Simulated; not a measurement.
# BP (F-43m): P_i (4-fold void), q = −1

One charge state (−1) of a self-interstitial in BP (F-43m), run in a cell of 54 host atoms with 1 P put in.

Main program and level: unnamed code; plane-wave PAW DFT, r2SCAN; relaxation and single points of a defect supercell at fixed charge in a uniform background.

### 1. Set-up

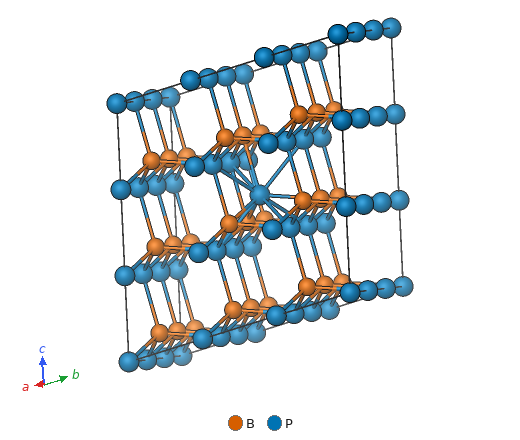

The starting structure, seen slightly off an axis (boron orange, phosphorus blue). Bonds to atoms that aren't drawn are left out. Some periodic images of atoms are drawn too.

The cell holds 55 atoms: 27 B and 28 P. Cell: a = 9.623 Å, b = 9.623 Å, c = 9.623 Å, α = 60.0°, β = 60.0°, γ = 60.0°. It derives from BP (space group F-43m). Nearest the centre at fractional (0.750, 0.083, 0.750): P55 at 0.00 Å, B41 at 1.96 Å, B5 at 1.96 Å, B37 at 1.96 Å, B47 at 1.96 Å, P52 at 2.27 Å, P36 at 2.27 Å, P54 at 2.27 Å. The cell carries charge −1.

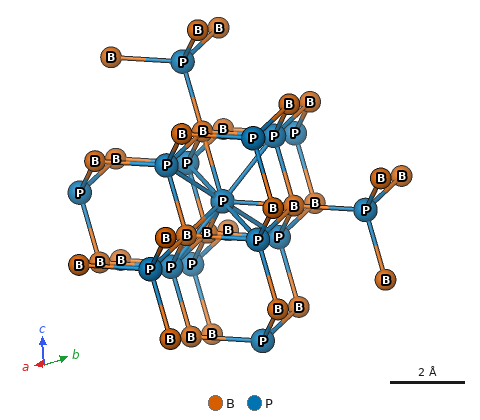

The atoms within 5 Å of the centre.

Known beforehand: the electronic dielectric constant, 9.31, and the static one, 9.42, computed on the host (DFPT, PBEsol, on the r2SCAN cell), and a cell off the functional's own equilibrium shifts the ionic part.

The cell's shortest repeat is 9.6 Å.

### 2. Relaxation, r2SCAN

Each atom starts 0.05 Å or so off its site in a random direction: a symmetric start keeps its symmetry, and would miss off-centre moves and Jahn–Teller distortions. Forces are taken on a 2×2×2 shifted mesh. The cell holds 1 electron more than the neutral one, with a uniform background that keeps it neutral on the whole.

Contents of qm1.relax/input.yaml:

```yaml
crystal:
  lattice:
    - [0.0, 6.80455623, 6.80455623]
    - [6.80455623, 0.0, 6.80455623]
    - [6.80455623, 6.80455623, 0.0]
  atoms:
    - { symbol: B, position: [0.0, 0.0, 0.0] }
    - { symbol: P, position: [0.25, 0.25, 0.25] }
    - { symbol: B, position: [0.0, 0.0, 0.33333333] }
    - { symbol: P, position: [0.25, 0.25, 0.58333333] }
    - { symbol: B, position: [0.0, 0.0, 0.66666667] }
    - { symbol: P, position: [0.25, 0.25, 0.91666667] }
    - { symbol: B, position: [0.0, 0.33333333, 0.0] }
    - { symbol: P, position: [0.25, 0.58333333, 0.25] }
    - { symbol: B, position: [0.0, 0.33333333, 0.33333333] }
    - { symbol: P, position: [0.25, 0.58333333, 0.58333333] }
    - { symbol: B, position: [0.0, 0.33333333, 0.66666667] }
    - { symbol: P, position: [0.25, 0.58333333, 0.91666667] }
    - { symbol: B, position: [0.0, 0.66666667, 0.0] }
    - { symbol: P, position: [0.25, 0.91666667, 0.25] }
    - { symbol: B, position: [0.0, 0.66666667, 0.33333333] }
    - { symbol: P, position: [0.25, 0.91666667, 0.58333333] }
    - { symbol: B, position: [0.0, 0.66666667, 0.66666667] }
    - { symbol: P, position: [0.25, 0.91666667, 0.91666667] }
    - { symbol: B, position: [0.33333333, 0.0, 0.0] }
    - { symbol: P, position: [0.58333333, 0.25, 0.25] }
    - { symbol: B, position: [0.33333333, 0.0, 0.33333333] }
    - { symbol: P, position: [0.58333333, 0.25, 0.58333333] }
    - { symbol: B, position: [0.33333333, 0.0, 0.66666667] }
    - { symbol: P, position: [0.58333333, 0.25, 0.91666667] }
    - { symbol: B, position: [0.33333333, 0.33333333, 0.0] }
    - { symbol: P, position: [0.58333333, 0.58333333, 0.25] }
    - { symbol: B, position: [0.33333333, 0.33333333, 0.33333333] }
    - { symbol: P, position: [0.58333333, 0.58333333, 0.58333333] }
    - { symbol: B, position: [0.33333333, 0.33333333, 0.66666667] }
    - { symbol: P, position: [0.58333333, 0.58333333, 0.91666667] }
    - { symbol: B, position: [0.33333333, 0.66666667, 0.0] }
    - { symbol: P, position: [0.58333333, 0.91666667, 0.25] }
    - { symbol: B, position: [0.33333333, 0.66666667, 0.33333333] }
    - { symbol: P, position: [0.58333333, 0.91666667, 0.58333333] }
    - { symbol: B, position: [0.33333333, 0.66666667, 0.66666667] }
    - { symbol: P, position: [0.58333333, 0.91666667, 0.91666667] }
    - { symbol: B, position: [0.66666667, 0.0, 0.0] }
    - { symbol: P, position: [0.91666667, 0.25, 0.25] }
    - { symbol: B, position: [0.66666667, 0.0, 0.33333333] }
    - { symbol: P, position: [0.91666667, 0.25, 0.58333333] }
    - { symbol: B, position: [0.66666667, 0.0, 0.66666667] }
    - { symbol: P, position: [0.91666667, 0.25, 0.91666667] }
    - { symbol: B, position: [0.66666667, 0.33333333, 0.0] }
    - { symbol: P, position: [0.91666667, 0.58333333, 0.25] }
    - { symbol: B, position: [0.66666667, 0.33333333, 0.33333333] }
    - { symbol: P, position: [0.91666667, 0.58333333, 0.58333333] }
    - { symbol: B, position: [0.66666667, 0.33333333, 0.66666667] }
    - { symbol: P, position: [0.91666667, 0.58333333, 0.91666667] }
    - { symbol: B, position: [0.66666667, 0.66666667, 0.0] }
    - { symbol: P, position: [0.91666667, 0.91666667, 0.25] }
    - { symbol: B, position: [0.66666667, 0.66666667, 0.33333333] }
    - { symbol: P, position: [0.91666667, 0.91666667, 0.58333333] }
    - { symbol: B, position: [0.66666667, 0.66666667, 0.66666667] }
    - { symbol: P, position: [0.91666667, 0.91666667, 0.91666667] }
    - { symbol: P, position: [0.75, 0.083333, 0.75] }
  host:
    repeats: [3, 3, 3]
    atoms:
      - { symbol: B, position: [0.0, 0.0, 0.0] }
      - { symbol: P, position: [0.75, 0.75, 0.75] }
total_charge: -1
basis:
  ecutwfc: 500
  xc_grid: 2
hamiltonian:
  xc: r2scan
  pseudopotentials: { kind: paw, paw: { folder: soft_1 } }
kpoints:
  mp_grid: { grid: [2, 2, 2], shift: [0.5, 0.5, 0.5] }
scf:
  occupations: { method: fixed }
  max_iter: 80
output:
  forces: true
  charged_corrections:
    epsilon: 9.31
    static_epsilon: 9.42
    defect_position: [0.75, 0.083333, 0.75]
relax:
  f_tol: 0.02
  max_steps: 80
  random_displacement: { amplitude: 0.05, seed: 5219 }
checkpoint:
  write: "../qm1.relax.run"
  compress: false
  write_wavefunctions: true
  write_every: 100000
```

Launch:

```sh
$ dft run input.yaml --threads 4 --pin off --max-ram 7536MiB --backend cpu --events-out ev --progress --plain --runs-dir out
```

Numbers of over 12 decimals in the logs are rounded to 6 here.

The program printed:

```text
[... repeated set-up lines and file paths are left out, and long positions are rounded to six places ...]
Engine: dft, aarch64-unknown-linux-gnu
Pseudopotentials: kind: paw
Pseudopotential: B, paw, valence charge 3, recommended cutoff 500 eV (meta_gga), soft_1/B.paw
Pseudopotential: P, paw, valence charge 5, recommended cutoff 500 eV (meta_gga), soft_1/P.paw
Functional definition: r2SCAN
  parameter k0 = 0.174
  parameter k1 = 0.065
  parameter a1 = 4.9479
  exchange = r2scan_x(k0 = k0, k1 = k1, a1 = a1)
  correlation = r2scan_c
Crystal: 55 atoms, lattice volume = 630.129 Å³
Basis set: ecut = 500 eV, 16049 PW (Γ), exchange–correlation on 144×144×144 points (8 copies of the dense FFT grid, shifted against one another)
Bands: 166, of which v1, the nominal top of the filled ones, is band 111 counted from 1 (110 counted from 0)
Symmetry: 1 space group operations
k-points: 4 of 8 (time reversal used)
Non-local potential: B, projectors of the file, l = 0: 2, l = 1: 2, l = 2: 1
Non-local potential: P, projectors of the file, l = 0: 2, l = 1: 2, l = 2: 1
PAW form: soft (Blöchl's): semilocal exchange-correlation on the pseudo side does not see the compensation charge
PAW frozen core: B, regenerated for the run's functional (the file was generated under x = pbe(κ = 0.804, μ = 0.219515), c = pbe(β = 0.066725))
PAW frozen core: P, regenerated for the run's functional (the file was generated under x = pbe(κ = 0.804, μ = 0.219515), c = pbe(β = 0.066725))
PAW one-centre angular grid: B, 302 points (default); XC on 223 of its mesh's 2233 points in the sphere
PAW one-centre angular grid: P, 302 points (default); XC on 160 Gauss nodes
Initial density: superposition of atomic densities (chi_scale 0.1, normalization cell, long waves kept (reshape's long-wave potential 0.02 eV rms))
Initial wavefunctions: pseudopotential atomic-orbital guess
Functional: x = r2scan, c = r2scan; τ floored in thin density (d = 2e-4 eV/Å³)
SCF iter   1: F=—  HF=-25495.334459 eV  |F-HF|=—  |Δ(HF+E_count)|=         —  Δρ=8.48e-2  dr2=4.94e1  dr2_τ=5.90e0  ethr=3.10e-3  ⟨swp⟩=6.2  Hψ=2466  notcnv=0  defer=211
preconditioner: auto → Resta (q_TF=auto, 2.293 Å⁻¹)  ε∞=4.5  [insulator: Δε(μ)=0.063 eV  Ē_g=11.699 eV  n_scr=136 (ndim 8)  ℏωp=22.0 eV  f_vac=0.000  ε∞_Penn≈4.5]
SCF iter   2: F=—  HF=-25486.171286 eV  |F-HF|=—  |Δ(HF+E_count)|=    9.16e0  Δρ=4.19e-2  dr2=1.06e1  dr2_τ=2.38e-1  ethr=3.10e-3  ⟨swp⟩=3.0  Hψ=1180  notcnv=0  defer=210
SCF iter   3: F=—  HF=-25485.036801 eV  |F-HF|=—  |Δ(HF+E_count)|=    1.13e0  Δρ=8.50e-3  dr2=5.07e-1  dr2_τ=1.69e-2  ethr=3.10e-3  ⟨swp⟩=3.0  Hψ=932  notcnv=0  defer=207
SCF iter   4: F=—  HF=-25485.058963 eV  |F-HF|=—  |Δ(HF+E_count)|=   2.22e-2  Δρ=2.12e-3  dr2=8.80e-2  dr2_τ=2.28e-3  ethr=2.28e-4  ⟨swp⟩=4.0  Hψ=1142  notcnv=0  defer=212
SCF iter   5: F=—  HF=-25485.054500 eV  |F-HF|=—  |Δ(HF+E_count)|=   4.46e-3  Δρ=1.08e-3  dr2=1.49e-2  dr2_τ=4.09e-4  ethr=3.96e-5  ⟨swp⟩=3.8  Hψ=773  notcnv=0  defer=212
SCF iter   6: F=—  HF=-25485.054704 eV  |F-HF|=—  |Δ(HF+E_count)|=   2.04e-4  Δρ=3.78e-4  dr2=2.22e-3  dr2_τ=5.95e-5  ethr=6.70e-6  ⟨swp⟩=3.8  Hψ=945  notcnv=0  defer=212
SCF iter   7: F=—  HF=-25485.054436 eV  |F-HF|=—  |Δ(HF+E_count)|=   2.68e-4  Δρ=1.04e-4  dr2=9.12e-5  dr2_τ=3.20e-6  ethr=1.00e-6  ⟨swp⟩=2.8  Hψ=776  notcnv=0  defer=212
SCF iter   8: F=—  HF=-25485.054454 eV  |F-HF|=—  |Δ(HF+E_count)|=   1.83e-5  Δρ=3.30e-5  dr2=1.44e-5  dr2_τ=3.65e-7  ethr=4.11e-8  ⟨swp⟩=3.5  Hψ=1017  notcnv=0  defer=212
SCF iter   9: F=-25485.054454 eV  HF=-25485.054454 eV  |F-HF|=2.85e-7  |Δ(HF+E_count)|=   1.18e-7  Δρ=7.84e-6  dr2=6.38e-7  dr2_τ=3.74e-8  ethr=4.50e-9  ⟨swp⟩=5.8  Hψ=1977  notcnv=0
SCF 1 converged in 9 iterations: F = -25485.054454 eV  dr2 = 6.38e-7
  greatest PAW one-centre occupation: 0.845 electrons in one spin orbital (limit 2), on the P atom at site 54 (counted from 0), in its partial waves of l = 0
relax step   1: F+E_penalty+E_count = -25485.05445404 eV  Δ(F+E_penalty+E_count) = +0.000e0 eV  max|allowed force component| = 3.349e0 eV/Å  Δτ_max = 0.0000 Å  (9 SCF iters, dr2 threshold 1.00e-5 eV, accepted)
[... the SCF cycles and remarks between the steps are left out from here to the last step ...]
relax step   2: F+E_penalty+E_count = -25486.72318735 eV  Δ(F+E_penalty+E_count) = -1.669e0 eV  max|allowed force component| = 1.957e0 eV/Å  Δτ_max = 0.0800 Å  (6 SCF iters, dr2 threshold 1.00e-4 eV, accepted)
relax step   3: F+E_penalty+E_count = -25487.68775653 eV  Δ(F+E_penalty+E_count) = -9.646e-1 eV  max|allowed force component| = 1.996e0 eV/Å  Δτ_max = 0.2000 Å  (5 SCF iters, dr2 threshold 1.00e-4 eV, accepted)
relax step   4: F+E_penalty+E_count = -25488.07685657 eV  Δ(F+E_penalty+E_count) = -3.891e-1 eV  max|allowed force component| = 1.900e0 eV/Å  Δτ_max = 0.1970 Å  (5 SCF iters, dr2 threshold 1.00e-4 eV, accepted)
relax step   5: F+E_penalty+E_count = -25488.60736880 eV  Δ(F+E_penalty+E_count) = -5.305e-1 eV  max|allowed force component| = 1.464e0 eV/Å  Δτ_max = 0.1991 Å  (5 SCF iters, dr2 threshold 1.00e-4 eV, accepted)
relax step   6: F+E_penalty+E_count = -25489.31070425 eV  Δ(F+E_penalty+E_count) = -7.033e-1 eV  max|allowed force component| = 1.710e0 eV/Å  Δτ_max = 0.1950 Å  (5 SCF iters, dr2 threshold 1.00e-4 eV, accepted)
relax step   7: F+E_penalty+E_count = -25490.12501013 eV  Δ(F+E_penalty+E_count) = -8.143e-1 eV  max|allowed force component| = 1.618e0 eV/Å  Δτ_max = 0.2000 Å  (5 SCF iters, dr2 threshold 1.00e-4 eV, accepted)
relax step   8: F+E_penalty+E_count = -25490.54841020 eV  Δ(F+E_penalty+E_count) = -4.234e-1 eV  max|allowed force component| = 9.412e-1 eV/Å  Δτ_max = 0.1949 Å  (5 SCF iters, dr2 threshold 1.00e-4 eV, accepted)
relax step   9: F+E_penalty+E_count = -25490.88954184 eV  Δ(F+E_penalty+E_count) = -3.411e-1 eV  max|allowed force component| = 8.285e-1 eV/Å  Δτ_max = 0.2000 Å  (6 SCF iters, dr2 threshold 1.00e-4 eV, accepted)
relax step  10: F+E_penalty+E_count = -25491.09178360 eV  Δ(F+E_penalty+E_count) = -2.022e-1 eV  max|allowed force component| = 6.855e-1 eV/Å  Δτ_max = 0.1916 Å  (5 SCF iters, dr2 threshold 1.00e-4 eV, accepted)
relax step  11: F+E_penalty+E_count = -25491.14512145 eV  Δ(F+E_penalty+E_count) = -5.334e-2 eV  max|allowed force component| = 6.631e-1 eV/Å  Δτ_max = 0.1517 Å  (5 SCF iters, dr2 threshold 1.00e-4 eV, accepted)
relax step  12: F+E_penalty+E_count = -25491.19926901 eV  Δ(F+E_penalty+E_count) = -5.415e-2 eV  max|allowed force component| = 1.417e-1 eV/Å  Δτ_max = 0.0612 Å  (4 SCF iters, dr2 threshold 1.00e-4 eV, accepted)
relax step  13: F+E_penalty+E_count = -25491.20273660 eV  Δ(F+E_penalty+E_count) = -3.468e-3 eV  max|allowed force component| = 2.134e-2 eV/Å  Δτ_max = 0.0123 Å  (4 SCF iters, dr2 threshold 1.25e-6 eV, accepted)
SCF iter   1: F=—  HF=-25491.203066 eV  |F-HF|=—  |Δ(HF+E_count)|=         —  Δρ=1.58e-4  dr2=1.41e-4  dr2_τ=6.55e-5  ethr=5.35e-7  ⟨swp⟩=5.0  Hψ=1353  notcnv=0  defer=212
SCF iter   2: F=—  HF=-25491.203090 eV  |F-HF|=—  |Δ(HF+E_count)|=   2.46e-5  Δρ=8.69e-5  dr2=3.34e-5  dr2_τ=3.68e-7  ethr=6.34e-8  ⟨swp⟩=3.0  Hψ=1138  notcnv=0  defer=212
SCF iter   3: F=—  HF=-25491.202877 eV  |F-HF|=—  |Δ(HF+E_count)|=   2.14e-4  Δρ=1.19e-5  dr2=6.63e-7  dr2_τ=4.40e-8  ethr=1.50e-8  ⟨swp⟩=2.0  Hψ=768  notcnv=0  defer=212
SCF iter   4: F=-25491.202877 eV  HF=-25491.202877 eV  |F-HF|=9.00e-9  |Δ(HF+E_count)|=   1.90e-7  Δρ=2.74e-6  dr2=4.11e-8  dr2_τ=1.67e-9  ethr=4.50e-11  ⟨swp⟩=6.0  Hψ=2235  notcnv=0
SCF 14 converged in 4 iterations: F = -25491.202877 eV  dr2 = 4.11e-8
relax step  14: F+E_penalty+E_count = -25491.20287676 eV  Δ(F+E_penalty+E_count) = -1.402e-4 eV  max|allowed force component| = 1.171e-2 eV/Å  Δτ_max = 0.0035 Å  (4 SCF iters, accepted)
NSCF: frozen V_eff on 4 k-points
the band table was solved once a step of the walk had ended and its energy, with any forces and stress, was formed, with the checks that follow a solve (3991 applications of the Hamiltonian). They found nothing against the state; [...]
iter 1 solved again at ethr=1.85e-11 eV; its pass at ethr=3.10e-3 eV (dr2=4.11e-8 eV) is discarded
SCF iter   1: F=—  HF=-25491.202877 eV  |F-HF|=—  |Δ(HF+E_count)|=         —  Δρ=2.74e-6  dr2=4.11e-8  dr2_τ=1.67e-9  ethr=1.85e-11  ⟨swp⟩=1.0  Hψ=1844  notcnv=0
SCF iter   2: F=-25491.202877 eV  HF=-25491.202877 eV  |F-HF|=6.79e-9  |Δ(HF+E_count)|=   1.01e-8  Δρ=1.69e-6  dr2=1.36e-8  dr2_τ=1.86e-10  ethr=1.85e-11  ⟨swp⟩=4.0  Hψ=1484  notcnv=0
SCF 15 converged in 2 iterations: F = -25491.202877 eV  dr2 = 1.36e-8
NSCF: frozen V_eff on 4 k-points
the band table was solved once a step of the walk had ended and its energy, with any forces and stress, was formed, with the checks that follow a solve (2456 applications of the Hamiltonian). They found nothing against the state; [...]
SCF converged after 2 iterations
Free energy (F): -25491.202877 eV
Harris-Foulkes:  -25491.202877 eV  (|F-HF|=6.79e-9)
Internal energy: -25491.202877 eV  (E = F + TS)
E sigma→0 (E₀):  -25491.202877 eV
Fermi energy:    10.281855 eV
--- Per-component energies (eV) ---
  E_band       = 590.725930
  E_kinetic    = 3386.655571
  E_local      = -1678.665156  (includes V_loc(G=0)·N_el)
  E_nonlocal   = 1088.158544
  E_hartree    = 492.928344
  E_xc         = -2833.195144
  E_vxc        = -3044.027232  (∫ρ·V_xc dr)
  E_paw        = -18000.315011  (= ΣΔE_a)
  E_vpaw       = -285.938675  (= ΣTr[D̂ρ^β])
  E_aug_tail   = 0.000007  (compensation charges beyond the density's cutoff)
  E_vtau       = 138.686188  (kinetic-family band-sum trace: ∫τ·v_τ [+ j·A + Jᵃ·Aᵃ] dr)
  E_ewald      = -7943.728509
  E_core_change = -3.041523  (= ΣΔE_core)
  E_smearing   = -0.000000  (= −TS)
  E_closure    = -0.000000  (closes the sum)
  E_deformation_potential = -16.632637  (in the stress; not in F)
  Σ components = -25491.202877   (vs F -25491.202877, Δ=0.00e0)
--- Forces (eV/Å), atoms counted from 1 ---
  atom   1  B     -0.00087807    -0.00042752     0.00170041
  atom   2  P      0.00415215     0.00256756     0.00407291
  [... 2 atoms left out ...]
  atom   5  B     -0.00294880    -0.00195176     0.00368512
  [... 16 atoms left out ...]
  atom  22  P      0.00048483    -0.00156951    -0.00100003
  [... 1 atom left out ...]
  atom  24  P     -0.00699628    -0.00956048    -0.00051975
  [... 11 atoms left out ...]
  atom  36  P     -0.00078242     0.00075240     0.00115235
  atom  37  B     -0.00492128    -0.00058324    -0.00249534
  [... 3 atoms left out ...]
  atom  41  B     -0.00062143     0.00101459    -0.00144066
  [... 5 atoms left out ...]
  atom  47  B      0.00778167    -0.00414236    -0.00177737
  [... 4 atoms left out ...]
  atom  52  P      0.00032600     0.00146935     0.00059670
  [... 1 atom left out ...]
  atom  54  P      0.00387157    -0.00144745    -0.00014355
  atom  55  P      0.00005156     0.01164681    -0.00242372
  max |Σ_I F_I| component: 1.14e-3 eV/Å
--- Charged-cell corrections in eV (Makov–Payne, q = -1.000 e, ε = 9.420) ---
  F (periodic)     = -25491.202877  (uncorrected; the corrections below are reported, never added to it)
  E_corr1          = +0.257494  (monopole, q²α_M/2εL)
  F Makov-Payne    = -25490.945383  (F + E_corr1; no measured alignment; for a localised charge, not one spread in a band: unchecked)
  no potential alignment in this run, which stands beside a crystal: run the host's input off dft write-host-input, and read the two finished runs by dft place-levels (neither reads a slab, a wire or a sheet, whose cell leaves a vacuum)
--- Band table (eV) ---
  k-point 0: bands = ["-6.9962", "-5.9963", "-5.4288", "-5.3403", [... 158 left out ...] "16.5814", "16.6780", "16.7301", "16.8368"]
  k-point 1: bands = ["-6.7403", "-6.2311", "-5.8611", "-5.6122", [... 158 left out ...] "15.8901", "15.9939", "16.0294", "16.0714"]
  [... further k-points left out ...]
--- Relaxed structure (14 steps of the walk, 14 accepted, 0 SCFs on fresh bases) ---
  F+E_penalty+E_count = -25491.20287676 eV   max|allowed force component| = 1.171e-2 eV/Å
  atoms:
    - { symbol: B, position: [-0.001096, -0.003693, -0.001511] }
    - { symbol: P, position: [0.251093, 0.245778, 0.250611] }
    [... 2 atoms left out ...]
    - { symbol: B, position: [0.007958, -0.007770, 0.660322] }
    [... 16 atoms left out ...]
    - { symbol: P, position: [0.587912, 0.242851, 0.572948] }
    [... 1 atom left out ...]
    - { symbol: P, position: [0.519017, 0.368757, 0.924764] }
    [... 11 atoms left out ...]
    - { symbol: P, position: [0.585758, 0.911114, 0.912864] }
    - { symbol: B, position: [0.678675, -0.028675, -0.001196] }
    [... 3 atoms left out ...]
    - { symbol: B, position: [0.670064, -0.006430, 0.662101] }
    [... 5 atoms left out ...]
    - { symbol: B, position: [0.689663, 0.320780, 0.629364] }
    [... 4 atoms left out ...]
    - { symbol: P, position: [0.920806, 0.911206, 0.579147] }
    [... 1 atom left out ...]
    - { symbol: P, position: [0.925649, 0.902129, 0.914973] }
    - { symbol: P, position: [0.709362, 0.177514, 0.847441] }
```

Run time: 5.2 min. Hardware: 4 threads of Arm Neoverse V1, shared host; peak memory 3 GiB.

[end of part 1 of 2]

[Logs are printed without paths, hosts, clocks, repeated set-up lines and the standing remarks that a program may print on its own settings, such as how far it seeks lower states.]

[Hosts, paths, dates, database ids (printed as entryN), source tags and the programs' standing remarks are cut or masked in the printed files.]

[A defect's name tells the site on which it was built; relaxed atoms can leave that site.]

[For some hosts the program warned that the k-mesh of the response run may be too coarse for force constants and the static dielectric constant; such warnings are not shown here.]
